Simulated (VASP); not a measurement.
# SnO₂: band-structure run (part 1 of 2)

SnO₂ (6 atoms in the cell), computed with Kohn-Sham DFT of a periodic cell, LDA, VASP PAW LDA potentials, recommended, no spin polarisation (VASP 6.6.1).

The structure derives from a Materials Project entry.

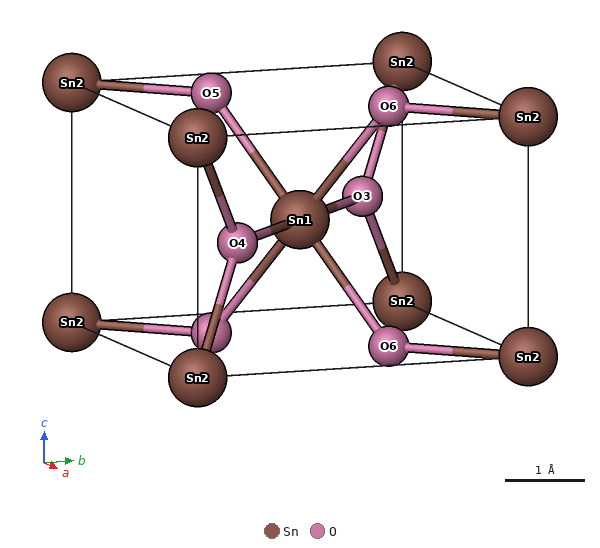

**Figure 1.** The structure as given in the input (ball-and-stick view of the cell of the calculation, seen slightly off an axis; atoms are numbered from 1 in the order of the input). An atom can appear more than once, as a periodic image.

**INCAR**
```
SYSTEM = SnO2
PREC = Accurate
ENCUT = 300
EDIFF = 1E-6
ISMEAR = 0
SIGMA = 0.02
LREAL = .False.
LASPH = .True.
NELM = 60
ALGO = Normal
ISIF = 2
LWAVE = .False.
LCHARG = .False.
GGA = CA
NBANDS = 35
KPAR = 2
```

**KPOINTS**
```
regular mesh
0
Gamma
  4 4 5
  0 0 0
```

**KPOINTS_OPT**
```
path GXMGZRAZ,XR,MA
15
line-mode
reciprocal
 0.0000000000  0.0000000000  0.0000000000  G
 0.0000000000  0.5000000000  0.0000000000  X

 0.0000000000  0.5000000000  0.0000000000  X
 0.5000000000  0.5000000000  0.0000000000  M

 0.5000000000  0.5000000000  0.0000000000  M
 0.0000000000  0.0000000000  0.0000000000  G

 0.0000000000  0.0000000000  0.0000000000  G
 0.0000000000  0.0000000000  0.5000000000  Z

 0.0000000000  0.0000000000  0.5000000000  Z
 0.0000000000  0.5000000000  0.5000000000  R

 0.0000000000  0.5000000000  0.5000000000  R
 0.5000000000  0.5000000000  0.5000000000  A

 0.5000000000  0.5000000000  0.5000000000  A
 0.0000000000  0.0000000000  0.5000000000  Z

 0.0000000000  0.5000000000  0.0000000000  X
 0.0000000000  0.5000000000  0.5000000000  R

 0.5000000000  0.5000000000  0.0000000000  M
 0.5000000000  0.5000000000  0.5000000000  A
```

**POSCAR**
```
SnO2                                    
1.0
    4.5327525092      0.0000000000      0.0000000000
   -0.0000000000      4.5327525092      0.0000000000
    0.0000000000      0.0000000000      3.1191318585
  Sn              O             
     2     4
Direct
     0.5000000000000000    0.5000000000000000    0.5000000000000000
     0.0000000000000000    0.0000000000000000    0.0000000000000000
     0.1945621596566138    0.8054378403433863    0.5000000000000000
     0.8054378403433863    0.1945621596566138    0.5000000000000000
     0.3054378403433863    0.3054378403433863    0.0000000000000000
     0.6945621596566137    0.6945621596566137    0.0000000000000000
```

Run as:
```bash
cat potpaw_LDA.64/Sn_d/POTCAR potpaw_LDA.64/O/POTCAR > POTCAR
mpirun -np 2 vasp_std > vasp.out
```

**OSZICAR**
```
N       E                     dE             d eps       ncg     rms          rms(c)
DAV:   1     0.479928146253E+03    0.47993E+03   -0.18400E+04  1405   0.171E+03
DAV:   2     0.155851997396E+02   -0.46434E+03   -0.44340E+03  1386   0.453E+02
DAV:   3    -0.454300190971E+02   -0.61015E+02   -0.60345E+02  1390   0.164E+02
DAV:   4    -0.476197028259E+02   -0.21897E+01   -0.21773E+01  1597   0.333E+01
DAV:   5    -0.476752233204E+02   -0.55520E-01   -0.55464E-01  1610   0.530E+00    0.157E+01
DAV:   6    -0.425307107689E+02    0.51445E+01   -0.11116E+01  1986   0.536E+01    0.743E+00
DAV:   7    -0.424075252390E+02    0.12319E+00   -0.15188E+00  1520   0.746E+00    0.351E+00
DAV:   8    -0.423075499008E+02    0.99975E-01   -0.15822E-01  1870   0.461E+00    0.662E-01
DAV:   9    -0.422967429853E+02    0.10807E-01   -0.21820E-02  2082   0.307E+00    0.172E-01
DAV:  10    -0.422968314025E+02   -0.88417E-04   -0.25260E-03  1438   0.325E-01    0.764E-02
[... 69 further cycles ...]
DAV:  10    -0.421636638246E+04   -0.86859E-07     1021
       N       E                     dE             ncg
DAV:   1     0.139736773794E+05   -0.10540E+05      708
DAV:   2     0.988107130012E+04   -0.40926E+04      673
DAV:   3     0.928632868396E+04   -0.59474E+03      742
DAV:   4     0.926485486442E+04   -0.21474E+02      780
DAV:   5     0.926432853878E+04   -0.52633E+00      873
DAV:   6     0.926431030646E+04   -0.18232E-01      768
DAV:   7     0.926430918886E+04   -0.11176E-02      982
DAV:   8     0.926430917901E+04   -0.98544E-05      677
DAV:   9     0.926430917842E+04   -0.58933E-06      609
```

**Parts of OUTCAR**
```
SYSTEM = SnO2
   PREC = Accurate
   ENCUT = 300
   EDIFF = 1E-6
   ISMEAR = 0
   LREAL = .False.
   LASPH = .True.
   NELM = 60
   ISIF = 2
   GGA = CA

 ion  position               nearest neighbor table
   1  0.500  0.500  0.500-   3 1.96   4 1.96   5 2.00   6 2.00   5 2.00   6 2.00   2 3.56   2 3.56
                             2 3.56   2 3.56   2 3.56   2 3.56   2 3.56   2 3.56
   2  0.000  0.000  0.000-   5 1.96   6 1.96   3 2.00   4 2.00   3 2.00   4 2.00   1 3.56   1 3.56
                             1 3.56   1 3.56   1 3.56   1 3.56   1 3.56   1 3.56
   3  0.195  0.805  0.500-   1 1.96   2 2.00   2 2.00
   4  0.805  0.195  0.500-   1 1.96   2 2.00   2 2.00
   5  0.305  0.305  0.000-   2 1.96   1 2.00   1 2.00
   6  0.695  0.695  0.000-   2 1.96   1 2.00   1 2.00

  LATTYP: Found a simple tetragonal cell.
 ALAT       =     4.5327525092
 C/A-ratio  =     0.6881319578

  Lattice vectors:

 A1 = (   4.5327525092,   0.0000000000,   0.0000000000)
 A2 = (   0.0000000000,   4.5327525092,   0.0000000000)
 A3 = (   0.0000000000,   0.0000000000,   3.1191318585)

Analysis of symmetry for initial positions (statically):
=====================================================================
 Subroutine PRICEL returns:
 Original cell was already a primitive cell.

 Routine SETGRP: Setting up the symmetry group for a
 simple tetragonal supercell.

 Subroutine GETGRP returns: Found 16 space group operations
 (whereof  8 operations were pure point group operations)
 out of a pool of 16 trial point group operations.

The static configuration has the point symmetry D_2h.
 The point group associated with its full space group is D_4h.

Analysis of symmetry for dynamics (positions and initial velocities):
=====================================================================
 Subroutine PRICEL returns:
 Original cell was already a primitive cell.

 Routine SETGRP: Setting up the symmetry group for a
 simple tetragonal supercell.

 Subroutine GETGRP returns: Found 16 space group operations
 (whereof  8 operations were pure point group operations)
 out of a pool of 16 trial point group operations.

The dynamic configuration has the point symmetry D_2h.
 The point group associated with its full space group is D_4h.

 Subroutine INISYM returns: Found 16 space group operations
 (whereof  8 operations are pure point group operations),
 and found     1 'primitive' translations

----------------------------------------------------------------------------------------

                                     Primitive cell

  volume of cell :      64.0852

  direct lattice vectors                    reciprocal lattice vectors
     4.532752509  0.000000000  0.000000000     0.220616501  0.000000000  0.000000000
     0.000000000  4.532752509  0.000000000     0.000000000  0.220616501  0.000000000
     0.000000000  0.000000000  3.119131858     0.000000000  0.000000000  0.320602028

  length of vectors
     4.532752509  4.532752509  3.119131858     0.220616501  0.220616501  0.320602028

  position of ions in fractional coordinates (direct lattice)
     0.500000000  0.500000000  0.500000000
     0.000000000  0.000000000  0.000000000
     0.194562160  0.805437840  0.500000000
     0.805437840  0.194562160  0.500000000
     0.305437840  0.305437840  0.000000000
     0.694562160  0.694562160  0.000000000

  ion indices of the primitive-cell ions
   primitive index   ion index
                 1           1
                 2           2
                 3           3
                 4           4
                 5           5
                 6           6

----------------------------------------------------------------------------------------

 KPOINTS: regular mesh

Automatic generation of k-mesh.
 Grid dimensions read from file:
 generate k-points for:    4    4    5

 Generating k-lattice:

  Cartesian coordinates                     Fractional coordinates (reciprocal lattice)
     0.055154125  0.000000000  0.000000000     0.250000000  0.000000000  0.000000000
     0.000000000  0.055154125  0.000000000     0.000000000  0.250000000  0.000000000
     0.000000000  0.000000000  0.064120406     0.000000000  0.000000000  0.200000000

  Length of vectors
     0.055154125  0.055154125  0.064120406

  Shift w.r.t. Gamma in fractional coordinates (k-lattice)
     0.000000000  0.000000000  0.000000000

 Subroutine IBZKPT returns following result:
 ===========================================

 Found     18 irreducible k-points:

 Following reciprocal coordinates:
            Coordinates               Weight
  0.000000  0.000000  0.000000      1.000000
  0.250000  0.000000  0.000000      4.000000
  0.500000  0.000000  0.000000      2.000000
  0.250000  0.250000  0.000000      4.000000
  0.500000  0.250000  0.000000      4.000000
  0.500000  0.500000  0.000000      1.000000
  0.000000  0.000000  0.200000      2.000000
  0.250000  0.000000  0.200000      8.000000
  0.500000  0.000000  0.200000      4.000000
  0.250000  0.250000  0.200000      8.000000
  0.500000  0.250000  0.200000      8.000000
  0.500000  0.500000  0.200000      2.000000
  0.000000  0.000000  0.400000      2.000000
  0.250000  0.000000  0.400000      8.000000
  0.500000  0.000000  0.400000      4.000000
  0.250000  0.250000  0.400000      8.000000
  0.500000  0.250000  0.400000      8.000000
  0.500000  0.500000  0.400000      2.000000
   k-points           NKPTS =     18   k-points in BZ     NKDIM =     18   number of bands    NBANDS=     35
   number of dos      NEDOS =    301   number of ions     NIONS =      6
   total plane-waves  NPLWV =  14112
   dimension x,y,z NGX =    28 NGY =   28 NGZ =   18
   dimension x,y,z NGXF=    56 NGYF=   56 NGZF=   36
   ions per type =               2   4
   NGX,Y,Z   is equivalent  to a cutoff of  10.27, 10.27,  9.59 a.u.
   NGXF,Y,Z  is equivalent  to a cutoff of  20.54, 20.54, 19.19 a.u.
 SYSTEM =  SnO2
   PREC   = accura    normal or accurate (medium, high low for compatibility)
   ISTART =      0    job   : 0-new  1-cont  2-samecut
   ICHARG =      2    charge: 1-file 2-atom 10-const
   ISPIN  =      1    spin polarized calculation?
   LNONCOLLINEAR =      F non collinear calculations
   LSORBIT =      F    spin-orbit coupling
   LASPH  =      T    aspherical Exc in radial PAW
   ENCUT  =  300.0 eV  22.05 Ry    4.70 a.u.   6.40  6.40  4.41*2*pi/ulx,y,z
   NELM   =     60;   NELMIN=  2; NELMDL= -5     # of ELM steps
   EDIFF  = 0.1E-05   stopping-criterion for ELM
   LREAL  =      F    real-space projection
   EDIFFG = 0.1E-04   stopping-criterion for IOM
   NSW    =      0    number of steps for IOM
   IBRION =     -1    ionic relax: 0-MD 1-quasi-New 2-CG
   NFREE  =      0    steps in history (QN), initial steepest desc. (CG)
   ISIF   =      2    stress and relaxation
   ISYM   =      2    0-nonsym 1-usesym 2-fastsym
   POTIM  = 0.5000    time-step for ionic-motion
   TEBEG  =    0.0;   TEEND  =   0.0 temperature during run
   PSTRESS=    0.0 pullay stress
   NELECT =      52.0000    total number of electrons
   NUPDOWN=      -1.0000    fix difference up-down
   EMIN   =  10.00;   EMAX   =-10.00  energy-range for DOS
   EFERMI =   0.00;   METHOD = LEGACY
   ISMEAR =     0;   SIGMA  =   0.02  broadening in eV -4-tet -1-fermi 0-gaus
   EFERMI_NEDOS =   21; number of points for ismear=-14 and -15
   IALGO  =     38    algorithm
   IMIX   =      4    mixing-type and parameters
     AMIX     =   0.40;   BMIX     =  1.00
     AMIX_MAG =   1.60;   BMIX_MAG =  1.00
  volume/ion in A,a.u.               =      10.68        72.08
  Fermi-wavevector in a.u.,A,eV,Ry     =   1.526945  2.885507 31.722809  2.331561
  Thomas-Fermi vector in A             =   2.634909
   LORBIT       =      0    0 simple, 1 ext, 2 COOP (PROOUT), +10 PAW based schemes
   GGA     = CA    functional components
   LHFCALC =     F    Hartree Fock is set to
   AEXX    =    0.0000 exact exchange contribution
   IVDW    =     0    specifies the selected vdW correction
   LEPSILON=     F    determine dielectric tensor
   LRPA    =     F    only Hartree local field effects (RPA)
 non-spin polarized calculation
 Gauss-broadening in eV      SIGMA  =   0.02
  energy-cutoff  :      300.00
  volume of cell :       64.09
 maximum number of plane-waves:       772
 NGX is ok and might be reduce to    28
   NGX = 13   NGY = 13   NGZ =  9

 number of electron      52.0000029 magnetization

 Free energy of the ion-electron system (eV)
  ---------------------------------------------------
  ext. energy  EPLUGINS =         0.00000000
  ---------------------------------------------------
  free energy    TOTEN  =       -42.29681938 eV

  energy without entropy =      -42.29681938  energy(sigma->0) =      -42.29681938

 E-fermi :   7.4333     XC(G=0): -12.3971     alpha+bet :-15.9148
```

The LDA band structure behind this (6 atoms in its input) took 68 s of wall time on 2 MPI ranks of Intel Xeon Platinum 8375C (Ice Lake). The host was shared with other jobs, which can slow a run.
